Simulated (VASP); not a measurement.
# MoTe₂: density of states

MoTe₂ (space group P6₃/mmc, No. 194); a = 3.559 Å and c = 14.581 Å. Computed with r²SCAN in VASP (13 × 13 × 3 k-points). The cell was relaxed with r²SCAN. Zero is the top of the valence band.

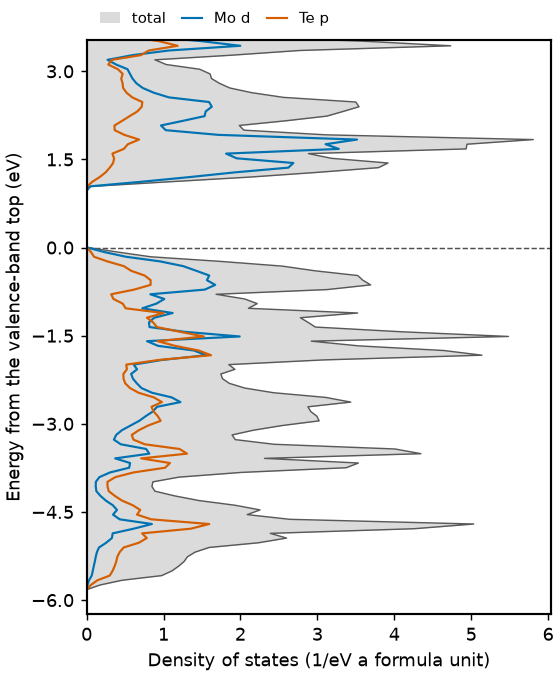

A gap of 1.03 eV parts the filled from the empty states on this mesh. A run along a band path gives 1.01 eV. The filled states reach without a break from zero down to about −5.7 eV and hold 14 electrons a formula unit. The uppermost eV alone is mainly Mo d (about 45 %). The run's other 12 electrons a formula unit lie deeper. In the first eV above the gap the states are mostly Mo d (about 65 %). Gaps from r²SCAN tend to be too small. The curves by orbital and the shares of the total count only what lies inside spheres round the atoms; the rest lies between them. The run leaves out spin–orbit coupling, which for Te splits and shifts bands noticeably.

Run time: 2.9 min on 4 MPI ranks of Intel Xeon Platinum 8488C (Sapphire Rapids), shared host (VASP, SCF and DOS, r2SCAN, Te2Mo, 6 atoms, k-mesh 13×13×3, cutoff 400 eV).
